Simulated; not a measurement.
# Cu₂O: infrared lines

Cuprite (Cu₂O), cubic, space group Pn3̄m (No. 224), with a = 4.167 Å. Zone-centre modes computed with LDA by linear response (a plane-wave cutoff of 420 eV and 6 × 6 × 6 k-points), at the computed lattice constants. Each line is drawn with a width of 6 cm⁻¹, chosen for the plot; the lines are those of transverse modes, and the longitudinal ones of polar modes lie higher.

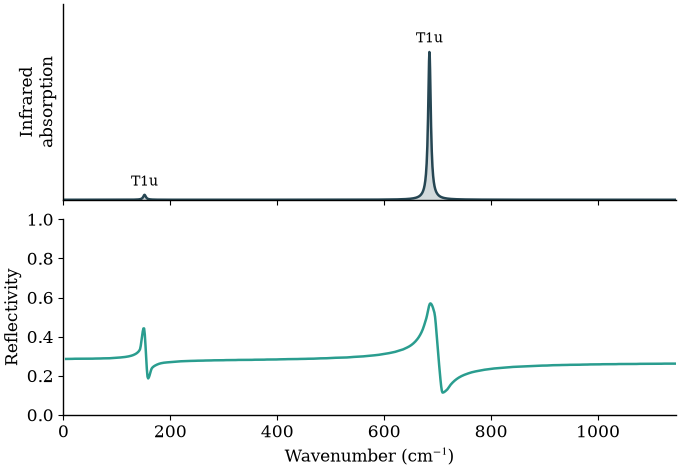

The primitive cell has six atoms, so there are 15 optical modes at the zone centre; they fall on six frequencies. The strongest infrared line is the T1u one at 684.6 cm⁻¹. The vibrations raise the dielectric constant from 9.93 (electrons alone) to 10.91. The reflectivity treats each mode as an oscillator whose damping is assumed to be 2 % of its frequency.

The run (DFPT phonons, LDA, Cu2O, 6 atoms, k-mesh 6×6×6, cutoff 420 eV) took 34 s on 8 threads of Arm Neoverse V2, shared host.
